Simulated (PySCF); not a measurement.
# SiH (SMILES [SiH]): U-revPBE/def2-TZVPPD

Aim: the vertical doublet–quartet gap of SiH at U-revPBE/def2-TZVPPD, from 2 runs. The job is set up through a Python script.

The calculation is run with PySCF 2.14.0.

11 further runs of the same task are left out: 1 that didn't finish, 10 set aside as unsound or not needed. Runs told in other sessions of the task aren't counted.

**1. The structure to begin with**

SiH has 2 atoms, charge 0, and is taken as a doublet. As SMILES, `[SiH]`. The shape is that of a GFN2-xTB optimisation.

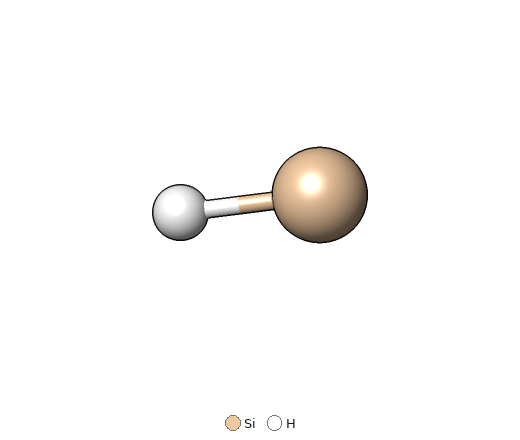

Viewed from a chosen angle; silicon light orange, hydrogen white.

**2. A single-point energy at U-revPBE/def2-TZVPPD**

File run.py:

```python
# HSi
from pyscf import gto, dft

mol = gto.Mole()
mol.atom = '''
Si     0.000000     0.000000     0.000000
H      0.000000     0.000000     2.865883
'''
mol.unit = 'bohr'
mol.spin = 1
mol.basis = 'def2-tzvppd'
mol.verbose = 3
mol.max_memory = 1860
mol.build()

calc0 = dft.UKS(mol, xc='revpbe')
calc0.conv_tol = 1e-10
calc0.grids.level = 5
calc0.kernel()
if not calc0.converged:
    calc0 = calc0.newton().run(calc0.mo_coeff, calc0.mo_occ)

energy = calc0.e_tot
print('E = %.10f Eh' % energy)
```

On the command line:

```
OMP_NUM_THREADS=1 python run.py
```

Log:

```text
WARN: HOMO -0.137172657960866 >= LUMO -0.137172657960868

converged SCF energy = -289.932736906986  <S^2> = 0.75635224  2S+1 = 2.0063422
E = -289.9327369070 Eh
```

Run time: 4.5 s. Hardware: 1 thread of Arm Neoverse V2, shared host; peak memory 0.31 GiB.

**3. The quartet, same level**

File run.py:

```python
from pyscf import gto, dft

mol = gto.M(
    atom='''
Si     0.000000     0.000000     0.000000
H      0.000000     0.000000     2.865883
''',
    spin=3,
    basis='def2-tzvppd',
    max_memory=1860,
    verbose=4,
    unit='bohr',
)

myscf = dft.UKS(mol)
myscf.xc = 'revpbe'
myscf.grids.level = 5
myscf.conv_tol = 1e-10
myscf.kernel()
if not myscf.converged:
    myscf = myscf.newton().run(myscf.mo_coeff, myscf.mo_occ)

etot = myscf.e_tot
print('E = %.10f Eh' % etot)
```

On the command line:

```
OMP_NUM_THREADS=1 python run.py
```

Log:

```text
PySCF version 2.14.0

[INPUT] num. atoms = 2
[INPUT] num. electrons = 15
[INPUT] charge = 0
[INPUT] spin (= nelec alpha-beta = 2S) = 3
[INPUT] symmetry False subgroup None
[INPUT] Mole.unit = bohr
[INPUT] Symbol           X                Y                Z      unit          X                Y                Z       unit  Magmom
[INPUT]  1 Si     0.000000000000   0.000000000000   0.000000000000 AA    0.000000000000   0.000000000000   0.000000000000 Bohr   0.0
[INPUT]  2 H      0.000000000000   0.000000000000   1.516559972763 AA    0.000000000000   0.000000000000   2.865883000000 Bohr   0.0

nuclear repulsion = 4.8850563683165
number of shells = 23
number of NR pGTOs = 88
number of NR cGTOs = 65
basis = def2-tzvppd
ecp = {}

******** <class 'pyscf.dft.uks.UKS'> ********
method = UKS
initial guess = minao
damping factor = 0
level_shift factor = 0
DIIS = <class 'pyscf.scf.diis.CDIIS'>
diis_start_cycle = 1
diis_space = 8
diis_damp = 0
SCF conv_tol = 1e-10
SCF conv_tol_grad = None
SCF max_cycles = 50
direct_scf = True
direct_scf_tol = 1e-13
number electrons alpha = 9  beta = 6
XC library pyscf.dft.libxc version 7.0.0
    S. Lehtola, C. Steigemann, M. J.T. Oliveira, and M. A.L. Marques.,  SoftwareX 7, 1–5 (2018)
XC functionals = revpbe
    Y. Zhang and W. Yang.,  Phys. Rev. Lett. 80, 890 (1998)
    J. P. Perdew, K. Burke, and M. Ernzerhof.,  Phys. Rev. Lett. 77, 3865 (1996)
    J. P. Perdew, K. Burke, and M. Ernzerhof.,  Phys. Rev. Lett. 78, 1396 (1997)
radial grids:
    Treutler-Ahlrichs [JCP 102, 346 (1995); DOI:10.1063/1.469408] (M4) radial grids

becke partition: Becke, JCP 88, 2547 (1988); DOI:10.1063/1.454033
pruning grids: <function nwchem_prune>
grids dens level: 5
symmetrized grids: False
atomic radii adjust function: <function treutler_atomic_radii_adjust>
small_rho_cutoff = 0
Set gradient conv threshold to 1e-05
tot grids = 67096
init E= -289.836349293566
[... the frontier-level lines of each cycle are left out ...]


cycle= 1 E= -289.868023969424  delta_E= -0.0317  |g|= 0.104  |ddm|= 0.881


cycle= 2 E= -289.871411293094  delta_E= -0.00339  |g|= 0.0799  |ddm|= 0.222


cycle= 3 E= -289.874064236236  delta_E= -0.00265  |g|= 0.0249  |ddm|= 0.111


cycle= 4 E= -289.874621774684  delta_E= -0.000558  |g|= 0.0049  |ddm|= 0.0385


cycle= 5 E= -289.87465351053  delta_E= -3.17e-05  |g|= 0.00136  |ddm|= 0.0102


cycle= 6 E= -289.874654709939  delta_E= -1.2e-06  |g|= 0.000401  |ddm|= 0.00147


cycle= 7 E= -289.874654878868  delta_E= -1.69e-07  |g|= 5.78e-05  |ddm|= 0.000623


cycle= 8 E= -289.874654882755  delta_E= -3.89e-09  |g|= 1.7e-05  |ddm|= 0.000168


cycle= 9 E= -289.874654883077  delta_E= -3.22e-10  |g|= 1.7e-06  |ddm|= 3.72e-05


cycle= 10 E= -289.874654883081  delta_E= -3.87e-12  |g|= 1.5e-07  |ddm|= 3.56e-06


Extra cycle  E= -289.874654883079  delta_E= 1.36e-12  |g|= 5.51e-08  |ddm|= 2.68e-07
converged SCF energy = -289.874654883079  <S^2> = 3.751018  2S+1 = 4.000509
E = -289.8746548831 Eh
```

Run time: 4.5 s. Hardware: 1 thread of Arm Neoverse V2, shared host; peak memory 0.31 GiB.

**4. Summary of results**

Level: U-revPBE/def2-TZVPPD.

| quantity | value |
| --- | --- |
| doublet: total energy | -289.93274 Eh |
| doublet: dipole moment | 0.14 D |
| doublet: HOMO energy (highest over α and β) | -4.50 eV |
| doublet: LUMO energy (lowest over α and β) | -4.13 eV |
| doublet: ⟨S²⟩ | 0.756 |
| quartet: total energy | -289.87465 Eh |
| quartet: dipole moment | 0.00 D |
| quartet: HOMO energy (highest over α and β) | -4.86 eV |
| quartet: ⟨S²⟩ | 3.751 |
| vertical energy of the quartet above the doublet | 1.580 eV |

What this shows: At this shape the quartet lies 1.58 eV (152 kJ/mol) above the doublet.
